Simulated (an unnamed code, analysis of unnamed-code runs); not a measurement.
# SnO2 (P4_2/mnm), nudged elastic band: V_O hop (2.9 Å) (q = +2)

Aim: the barrier of one jump in SnO2 (P4_2/mnm) at charge +2: V_O hop (2.9 Å). The model is a cell of 72 host atoms with 1 O taken out; O is the atom that moves.

Program: the unnamed code. Level of theory: plane-wave PAW DFT, PBEsol; nudged elastic band between two relaxed defect structures at fixed charge in a uniform background; PAW set soft_1. Results are calculated unless marked as measured.

**1. Starting point**

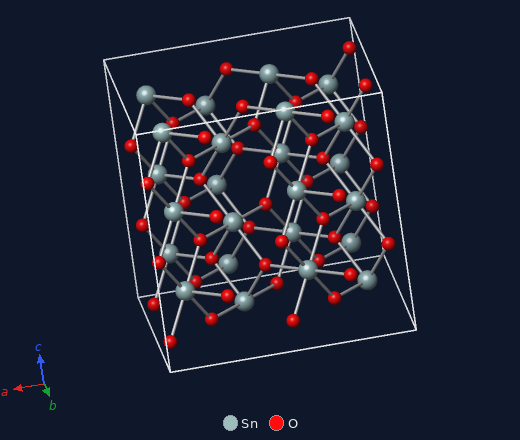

The starting structure, seen from a free direction (tin teal, oxygen red).

The cell holds 71 atoms: 24 Sn and 47 O. Cell: a = 9.536 Å, b = 9.536 Å, c = 9.636 Å, α = 90.0°, β = 90.0°, γ = 90.0°. It derives from SnO2 (space group P4_2/mnm). Nearest the centre at fractional (0.375, 0.472, 0.417): O12 at 1.46 Å, Sn61 at 1.46 Å, O44 at 2.36 Å, Sn7 at 2.56 Å, O22 at 2.70 Å, O18 at 2.70 Å, Sn67 at 2.70 Å, O28 at 2.85 Å. The cell carries charge +2.

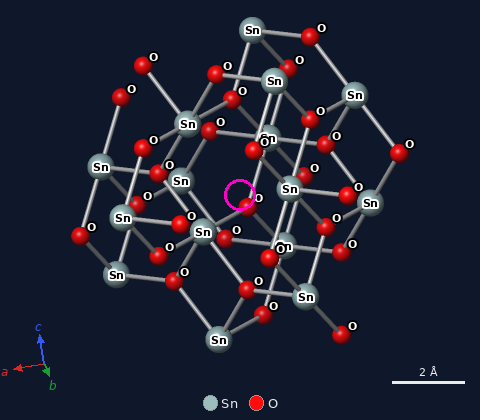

The atoms within 5 Å of the centre. A ring marks the middle of the ideal hop wherever no atom is near it.

The cell's shortest repeat is 9.5 Å.

**2. Relaxation of the start point, charge +2**

The ends come first: from an unrelaxed start the top is counted from too high an energy, and the barrier comes out too low. Small random displacements break the symmetry of the ideal sites, so that the defect can distort if it gains by it. The charge of +2 is set by the electron count, and a uniform background keeps the cell neutral.

qp2.start/input.yaml

```yaml
crystal:
  lattice:
    - [9.53562392, 0.0, 0.0]
    - [0.0, 9.53562392, 0.0]
    - [0.0, 0.0, 9.63570775]
  atoms:
    - { symbol: Sn, position: [0.25, 0.25, 0.16666667] }
    - { symbol: Sn, position: [0.0, 0.0, 0.0] }
    - { symbol: O, position: [0.09686392, 0.40313608, 0.16666667] }
    - { symbol: O, position: [0.40313608, 0.09686392, 0.16666667] }
    - { symbol: O, position: [0.15313608, 0.15313608, 0.0] }
    - { symbol: O, position: [0.34686392, 0.34686392, 0.0] }
    - { symbol: Sn, position: [0.25, 0.25, 0.5] }
    - { symbol: Sn, position: [0.0, 0.0, 0.33333333] }
    - { symbol: O, position: [0.09686392, 0.40313608, 0.5] }
    - { symbol: O, position: [0.40313608, 0.09686392, 0.5] }
    - { symbol: O, position: [0.15313608, 0.15313608, 0.33333333] }
    - { symbol: O, position: [0.34686392, 0.34686392, 0.33333333] }
    - { symbol: Sn, position: [0.25, 0.25, 0.83333333] }
    - { symbol: Sn, position: [0.0, 0.0, 0.66666667] }
    - { symbol: O, position: [0.09686392, 0.40313608, 0.83333333] }
    - { symbol: O, position: [0.40313608, 0.09686392, 0.83333333] }
    - { symbol: O, position: [0.15313608, 0.15313608, 0.66666667] }
    - { symbol: O, position: [0.34686392, 0.34686392, 0.66666667] }
    - { symbol: Sn, position: [0.25, 0.75, 0.16666667] }
    - { symbol: Sn, position: [0.0, 0.5, 0.0] }
    - { symbol: O, position: [0.09686392, 0.90313608, 0.16666667] }
    - { symbol: O, position: [0.40313608, 0.59686392, 0.16666667] }
    - { symbol: O, position: [0.15313608, 0.65313608, 0.0] }
    - { symbol: O, position: [0.34686392, 0.84686392, 0.0] }
    - { symbol: Sn, position: [0.25, 0.75, 0.5] }
    - { symbol: Sn, position: [0.0, 0.5, 0.33333333] }
    - { symbol: O, position: [0.09686392, 0.90313608, 0.5] }
    - { symbol: O, position: [0.15313608, 0.65313608, 0.33333333] }
    - { symbol: O, position: [0.34686392, 0.84686392, 0.33333333] }
    - { symbol: Sn, position: [0.25, 0.75, 0.83333333] }
    - { symbol: Sn, position: [0.0, 0.5, 0.66666667] }
    - { symbol: O, position: [0.09686392, 0.90313608, 0.83333333] }
    - { symbol: O, position: [0.40313608, 0.59686392, 0.83333333] }
    - { symbol: O, position: [0.15313608, 0.65313608, 0.66666667] }
    - { symbol: O, position: [0.34686392, 0.84686392, 0.66666667] }
    - { symbol: Sn, position: [0.75, 0.25, 0.16666667] }
    - { symbol: Sn, position: [0.5, 0.0, 0.0] }
    - { symbol: O, position: [0.59686392, 0.40313608, 0.16666667] }
    - { symbol: O, position: [0.90313608, 0.09686392, 0.16666667] }
    - { symbol: O, position: [0.65313608, 0.15313608, 0.0] }
    - { symbol: O, position: [0.84686392, 0.34686392, 0.0] }
    - { symbol: Sn, position: [0.75, 0.25, 0.5] }
    - { symbol: Sn, position: [0.5, 0.0, 0.33333333] }
    - { symbol: O, position: [0.59686392, 0.40313608, 0.5] }
    - { symbol: O, position: [0.90313608, 0.09686392, 0.5] }
    - { symbol: O, position: [0.65313608, 0.15313608, 0.33333333] }
    - { symbol: O, position: [0.84686392, 0.34686392, 0.33333333] }
    - { symbol: Sn, position: [0.75, 0.25, 0.83333333] }
    - { symbol: Sn, position: [0.5, 0.0, 0.66666667] }
    - { symbol: O, position: [0.59686392, 0.40313608, 0.83333333] }
    - { symbol: O, position: [0.90313608, 0.09686392, 0.83333333] }
    - { symbol: O, position: [0.65313608, 0.15313608, 0.66666667] }
    - { symbol: O, position: [0.84686392, 0.34686392, 0.66666667] }
    - { symbol: Sn, position: [0.75, 0.75, 0.16666667] }
    - { symbol: Sn, position: [0.5, 0.5, 0.0] }
    - { symbol: O, position: [0.59686392, 0.90313608, 0.16666667] }
    - { symbol: O, position: [0.90313608, 0.59686392, 0.16666667] }
    - { symbol: O, position: [0.65313608, 0.65313608, 0.0] }
    - { symbol: O, position: [0.84686392, 0.84686392, 0.0] }
    - { symbol: Sn, position: [0.75, 0.75, 0.5] }
    - { symbol: Sn, position: [0.5, 0.5, 0.33333333] }
    - { symbol: O, position: [0.59686392, 0.90313608, 0.5] }
    - { symbol: O, position: [0.90313608, 0.59686392, 0.5] }
    - { symbol: O, position: [0.65313608, 0.65313608, 0.33333333] }
    - { symbol: O, position: [0.84686392, 0.84686392, 0.33333333] }
    - { symbol: Sn, position: [0.75, 0.75, 0.83333333] }
    - { symbol: Sn, position: [0.5, 0.5, 0.66666667] }
    - { symbol: O, position: [0.59686392, 0.90313608, 0.83333333] }
    - { symbol: O, position: [0.90313608, 0.59686392, 0.83333333] }
    - { symbol: O, position: [0.65313608, 0.65313608, 0.66666667] }
    - { symbol: O, position: [0.84686392, 0.84686392, 0.66666667] }
total_charge: 2
basis:
  ecutwfc: 420
  xc_grid: 2
hamiltonian:
  xc: pbesol
  pseudopotentials: { kind: paw, paw: { folder: soft_1 }, xc_functional: pbe }
kpoints:
  mp_grid: { grid: [1, 1, 1], shift: [0.25, 0.25, 0.25] }
scf:
  occupations: { method: fixed }
  max_iter: 150
output:
  forces: true
relax:
  f_tol: 0.02
  max_steps: 70
  random_displacement: { amplitude: 0.03, seed: 206 }
```

Started as:

```console
$ dft run input.yaml --threads 4 --pin off --max-ram 8478MiB --backend cpu --events-out ev --progress --plain --runs-dir out
```

Numbers of over 12 decimals in the logs are rounded to 6 here.

Output:

```text
[... repeated set-up lines and file paths are left out, and long positions are rounded to six places ...]
The last accepted step is kept in <dir> (removed where the run ends without a failure and the disk answers)
Engine: dft, aarch64-unknown-linux-gnu
Pseudopotentials: kind: paw
Pseudopotential: Sn, paw, valence charge 14, recommended cutoff 420 eV (normal), soft_1/Sn.paw
Pseudopotential: O, paw, valence charge 6, recommended cutoff 420 eV (normal), soft_1/O.paw
Functional definition: PBEsol
  exchange = pbesol_x
  correlation = pbesol_c
Crystal: 71 atoms, lattice volume = 876.157 Å³
Basis set: ecut = 420 eV, 17081 PW (Γ), exchange–correlation on 128×128×144 points (8 copies of the dense FFT grid, shifted against one another)
Bands: 379, of which v1, the nominal top of the filled ones, is band 308 counted from 1 (307 counted from 0)
Symmetry: 1 space group operations
k-points: 1
Non-local potential: Sn, projectors of the file, l = 0: 2, l = 1: 2, l = 2: 2, l = 3: 1
Non-local potential: O, projectors of the file, l = 0: 2, l = 1: 2, l = 2: 1
PAW form: soft (Blöchl's): semilocal exchange-correlation on the pseudo side does not see the compensation charge
PAW frozen core: Sn, regenerated for the run's functional, and the local potential with it (the file was generated under x = pbe(κ = 0.804, μ = 0.219515), c = pbe(β = 0.066725))
PAW frozen core: O, regenerated for the run's functional, and the local potential with it (the file was generated under x = pbe(κ = 0.804, μ = 0.219515), c = pbe(β = 0.066725))
PAW one-centre angular grid: Sn, 590 points (default); XC on 64 Gauss nodes
PAW one-centre angular grid: O, 110 points (default); XC on 64 Gauss nodes
Initial density: superposition of atomic densities (chi_scale 0.1, normalization cell, long waves kept (reshape's long-wave potential 0.26 eV rms))
Initial wavefunctions: pseudopotential atomic-orbital guess
Functional: x = pbesol(κ = 0.804, μ = 0.123457), c = pbesol(β = 0.046)
SCF iter   1: F=—  HF=-169184.623358 eV  |F-HF|=—  |Δ(HF+E_count)|=         —  Δρ=7.29e-2  dr2=3.59e1  ethr=3.10e-3  ⟨swp⟩=4.0  Hψ=1220  notcnv=0  defer=68
preconditioner: auto → Resta (q_TF=auto, 2.573 Å⁻¹)  ε∞=3.5  [insulator: Δε(μ)=1.190 eV  Ē_g=19.761 eV  n_scr=250 (ndim 8)  ℏωp=31.1 eV  f_vac=0.000  ε∞_Penn≈3.5]
SCF iter   2: F=—  HF=-169176.673447 eV  |F-HF|=—  |Δ(HF+E_count)|=    7.95e0  Δρ=3.60e-2  dr2=6.21e0  ethr=3.10e-3  ⟨swp⟩=3.0  Hψ=723  notcnv=0  defer=67
SCF iter   3: F=—  HF=-169175.504129 eV  |F-HF|=—  |Δ(HF+E_count)|=    1.17e0  Δρ=1.15e-2  dr2=1.15e0  ethr=1.01e-3  ⟨swp⟩=2.0  Hψ=611  notcnv=0  defer=68
SCF iter   4: F=—  HF=-169175.354611 eV  |F-HF|=—  |Δ(HF+E_count)|=   1.50e-1  Δρ=3.79e-3  dr2=1.27e-1  ethr=1.87e-4  ⟨swp⟩=2.0  Hψ=492  notcnv=0  defer=68
SCF iter   5: F=—  HF=-169175.366141 eV  |F-HF|=—  |Δ(HF+E_count)|=   1.15e-2  Δρ=2.51e-3  dr2=5.17e-2  ethr=2.06e-5  ⟨swp⟩=3.0  Hψ=723  notcnv=0  defer=69
SCF iter   6: F=—  HF=-169175.363517 eV  |F-HF|=—  |Δ(HF+E_count)|=   2.62e-3  Δρ=6.86e-4  dr2=3.93e-3  ethr=8.39e-6  ⟨swp⟩=2.0  Hψ=455  notcnv=0  defer=69
SCF iter   7: F=—  HF=-169175.366659 eV  |F-HF|=—  |Δ(HF+E_count)|=   3.14e-3  Δρ=4.69e-4  dr2=1.73e-3  ethr=6.38e-7  ⟨swp⟩=2.0  Hψ=502  notcnv=0  defer=69
SCF iter   8: F=—  HF=-169175.366535 eV  |F-HF|=—  |Δ(HF+E_count)|=   1.24e-4  Δρ=8.58e-5  dr2=6.78e-5  ethr=2.81e-7  ⟨swp⟩=2.0  Hψ=491  notcnv=0  defer=69
SCF iter   9: F=—  HF=-169175.366559 eV  |F-HF|=—  |Δ(HF+E_count)|=   2.37e-5  Δρ=4.13e-5  dr2=1.30e-5  ethr=1.10e-8  ⟨swp⟩=2.0  Hψ=604  notcnv=0  defer=69
SCF iter  10: F=-169175.366562 eV  HF=-169175.366566 eV  |F-HF|=3.85e-6  |Δ(HF+E_count)|=   7.65e-6  Δρ=2.78e-5  dr2=6.05e-6  ethr=1.62e-9  ⟨swp⟩=4.0  Hψ=1138  notcnv=0
SCF 1 converged in 10 iterations: F = -169175.366562 eV  dr2 = 6.05e-6
  greatest PAW one-centre occupation: 0.997 electrons in one spin orbital (limit 2), on the Sn atom at site 7 (counted from 0), in its partial waves of l = 2
relax step   1: F+E_penalty+E_count = -169175.36656231 eV  Δ(F+E_penalty+E_count) = +0.000e0 eV  max|allowed force component| = 2.541e0 eV/Å  Δτ_max = 0.0000 Å  (10 SCF iters, dr2 threshold 1.00e-5 eV, accepted)
[... the SCF cycles and remarks between the steps are left out from here to the last step ...]
relax step   2: F+E_penalty+E_count = -169177.15814614 eV  Δ(F+E_penalty+E_count) = -1.792e0 eV  max|allowed force component| = 7.974e-1 eV/Å  Δτ_max = 0.1971 Å  (7 SCF iters, dr2 threshold 1.00e-4 eV, accepted)
relax step   3: F+E_penalty+E_count = -169177.44808352 eV  Δ(F+E_penalty+E_count) = -2.899e-1 eV  max|allowed force component| = 1.293e-1 eV/Å  Δτ_max = 0.0927 Å  (6 SCF iters, dr2 threshold 3.97e-5 eV, accepted)
relax step   4: F+E_penalty+E_count = -169177.45533138 eV  Δ(F+E_penalty+E_count) = -7.248e-3 eV  max|allowed force component| = 8.975e-2 eV/Å  Δτ_max = 0.0318 Å  (7 SCF iters, dr2 threshold 1.04e-6 eV, accepted)
relax step   5: F+E_penalty+E_count = -169177.45913908 eV  Δ(F+E_penalty+E_count) = -3.808e-3 eV  max|allowed force component| = 4.379e-3 eV/Å  Δτ_max = 0.0113 Å  (7 SCF iters, dr2 threshold 5.03e-7 eV, accepted)
iter 1 solved again at ethr=9.64e-12 eV; its pass at ethr=3.10e-3 eV (dr2=5.94e-8 eV) is discarded
SCF iter   1: F=—  HF=-169177.459109 eV  |F-HF|=—  |Δ(HF+E_count)|=         —  Δρ=3.14e-6  dr2=6.12e-8  ethr=9.64e-12  ⟨swp⟩=1.0  Hψ=830  notcnv=0  defer=67
SCF iter   2: F=-169177.459139 eV  HF=-169177.459139 eV  |F-HF|=6.72e-9  |Δ(HF+E_count)|=   3.03e-5  Δρ=1.68e-6  dr2=2.23e-8  ethr=9.64e-12  ⟨swp⟩=4.0  Hψ=1140  notcnv=0
SCF 6 converged in 2 iterations: F = -169177.459139 eV  dr2 = 2.23e-8
relax step   6: F+E_penalty+E_count = -169177.45913909 eV  Δ(F+E_penalty+E_count) = -8.440e-9 eV  max|allowed force component| = 4.392e-3 eV/Å  Δτ_max = 0.0000 Å  (2 SCF iters, accepted)
SCF converged after 2 iterations
Free energy (F): -169177.459139 eV
Harris-Foulkes:  -169177.459139 eV  (|F-HF|=6.72e-9)
Internal energy: -169177.459139 eV  (E = F + TS)
E sigma→0 (E₀):  -169177.459139 eV
Fermi energy:    8.855117 eV
--- Per-component energies (eV) ---
  E_band       = -1683.477038
  E_kinetic    = 11981.557777
  E_local      = -38838.183787  (includes V_loc(G=0)·N_el)
  E_nonlocal   = 6012.848578
  E_hartree    = 17626.321863
  E_xc         = -6271.008302
  E_vxc        = -6145.667959  (∫ρ·V_xc dr)
  E_paw        = -110589.195987  (= ΣΔE_a)
  E_vpaw       = -9946.723369  (= ΣTr[D̂ρ^β])
  E_aug_tail   = 0.045567  (compensation charges beyond the density's cutoff)
  E_ewald      = -49108.339530
  E_core_change = 8.494681  (= ΣΔE_core)
  E_smearing   = -0.000000  (= −TS)
  E_closure    = -0.000000  (closes the sum)
  E_deformation_potential = 34.819676  (in the stress; not in F)
  Σ components = -169177.459139   (vs F -169177.459139, Δ=0.00e0)
--- Forces (eV/Å), atoms counted from 1 ---
  atom   1  Sn     0.00050560     0.00103655    -0.00117808
  atom   2  Sn    -0.00219434     0.00097890     0.00053991
  [... 4 atoms left out ...]
  atom   7  Sn     0.00197218    -0.00063230    -0.00123631
  [... 1 atom left out ...]
  atom   9  O      0.00240645    -0.00119430     0.00078716
  [... 2 atoms left out ...]
  atom  12  O     -0.00336167     0.00064080     0.00004070
  [... 5 atoms left out ...]
  atom  18  O     -0.00172393     0.00049821     0.00133854
  [... 3 atoms left out ...]
  atom  22  O      0.00139876    -0.00012557    -0.00029500
  [... 2 atoms left out ...]
  atom  25  Sn    -0.00162937     0.00100067     0.00024252
  [... 2 atoms left out ...]
  atom  28  O     -0.00024938    -0.00053265    -0.00236211
  [... 15 atoms left out ...]
  atom  44  O      0.00002430    -0.00208684     0.00140619
  [... 16 atoms left out ...]
  atom  61  Sn     0.00076149    -0.00134879     0.00439160
  [... 5 atoms left out ...]
  atom  67  Sn     0.00220367    -0.00111264    -0.00415015
  [... 4 atoms left out ...]
  max |Σ_I F_I| component: 2.82e-5 eV/Å
--- Relaxed structure (6 steps of the walk, 6 accepted, 0 SCFs on fresh bases) ---
  F+E_penalty+E_count = -169177.45913909 eV   max|allowed force component| = 4.392e-3 eV/Å
  atoms:
    - { symbol: Sn, position: [0.248954, 0.250401, 0.165863] }
    - { symbol: Sn, position: [0.005751, -0.005713, -0.000397] }
    [... 4 atoms left out ...]
    - { symbol: Sn, position: [0.249017, 0.249480, 0.499616] }
    [... 1 atom left out ...]
    - { symbol: O, position: [0.093897, 0.400109, 0.499603] }
    [... 2 atoms left out ...]
    - { symbol: O, position: [0.346952, 0.353743, 0.335563] }
    [... 5 atoms left out ...]
    - { symbol: O, position: [0.346906, 0.353911, 0.663623] }
    [... 3 atoms left out ...]
    - { symbol: O, position: [0.405603, 0.594260, 0.168869] }
    [... 2 atoms left out ...]
    - { symbol: Sn, position: [0.233471, 0.766602, 0.499615] }
    [... 2 atoms left out ...]
    - { symbol: O, position: [0.162302, 0.647035, 0.338857] }
    [... 15 atoms left out ...]
    - { symbol: O, position: [0.587732, 0.412471, 0.499606] }
    [... 16 atoms left out ...]
    - { symbol: Sn, position: [0.513323, 0.486647, 0.318464] }
    [... 5 atoms left out ...]
    - { symbol: Sn, position: [0.513387, 0.486728, 0.680754] }
    [... 4 atoms left out ...]
```

Wall time 92 s (4 threads of Arm Neoverse V1, shared host); peak memory 1.8 GiB; 5.9 min of CPU time.

The steps of the relaxation:

| step | energy less that of the first step (eV) | largest force component (eV/Å) |
| --- | --- | --- |
| 1 | 0.0000 | 2.5414 |
| 2 | -1.7916 | 0.7974 |
| 3 | -2.0815 | 0.1293 |
| 4 | -2.0888 | 0.0897 |
| 5 | -2.0926 | 0.0044 |
| 6 | -2.0926 | 0.0044 |

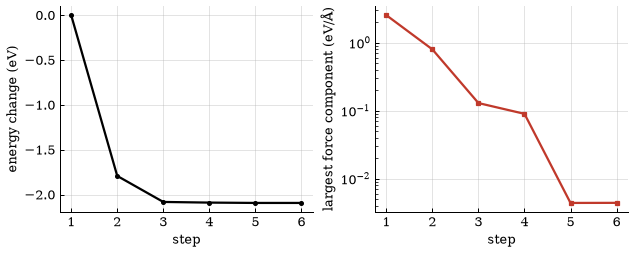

Energy and largest force along the relaxation.

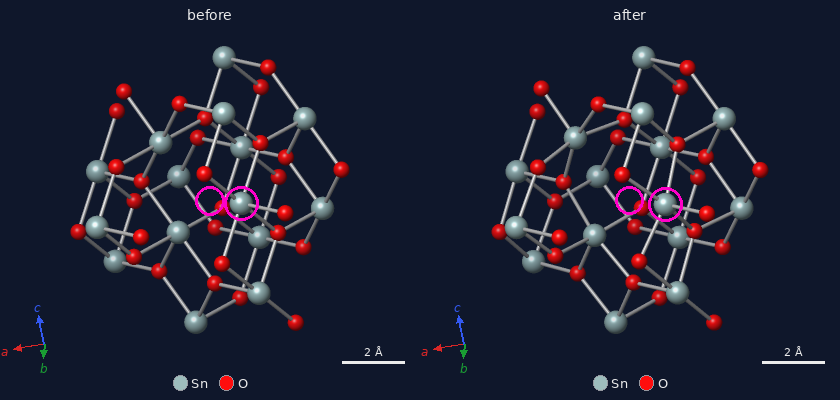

Before and after: the atoms that start within 5 Å of the centre. Sn25, which moves most, is ringed if it is among them. A ring with no atom in it marks the middle of the ideal hop.

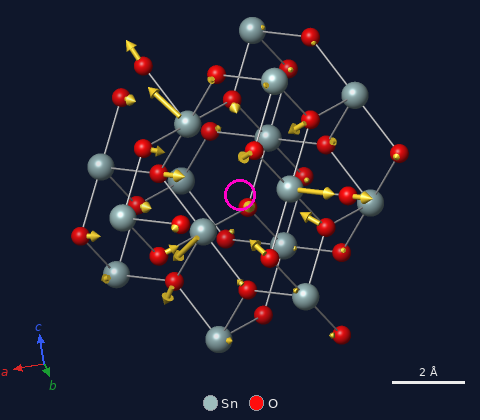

Displacements in the relaxation from the typed sites near the centre, exaggerated, the mean shift taken out; the longest in the cell stands for 0.23 Å. A ring marks the middle of the ideal hop wherever no atom is near it.

The atoms that moved most (Å, from the sites as typed, ahead of the random displacement, the mean shift of all atoms taken out):

| atom | dx | dy | dz | length |
| --- | --- | --- | --- | --- |
| Sn25 | -0.160 | 0.161 | 0.000 | 0.227 |
| Sn61 | 0.124 | -0.125 | -0.140 | 0.225 |
| Sn67 | 0.125 | -0.124 | 0.139 | 0.225 |
| O44 | -0.090 | 0.091 | 0.000 | 0.128 |
| O29 | 0.058 | -0.087 | 0.057 | 0.119 |
| O35 | 0.057 | -0.086 | -0.057 | 0.118 |
| O27 | -0.082 | 0.084 | 0.000 | 0.118 |
| O34 | 0.086 | -0.056 | -0.057 | 0.117 |

Neighbours of O12 at the end:

| atom | distance (Å) |
| --- | --- |
| Sn61 | 2.037 |
| Sn7 | 2.088 |
| Sn1 | 2.126 |
| O11 | 2.650 |
| O44 | 2.843 |
| O22 | 2.855 |
| O9 | 2.918 |
| O3 | 2.924 |
| O10 | 2.973 |

Numbers from this step:

```yaml
free_energy: -169177.4591 eV
r_m_s_move_of_the_farther_half_of_the_atoms: 0.04243 Å
largest_move_from_the_ideal_geometry_of_this_structure_a_common_shift_of_the_far_atoms_taken_out: 0.2282 Å
```

The relaxation gained 2.093 eV and ended with a largest force component of 0.0044 eV/Å.

[end of part 1 of 5]

[Logs are printed without paths, hosts, clocks, repeated set-up lines and the standing remarks that a program may print on its own settings, such as how far it seeks lower states.]

[Hosts, paths, dates, database ids (printed as entryN), source tags and the programs' standing remarks are cut or masked in the printed files.]
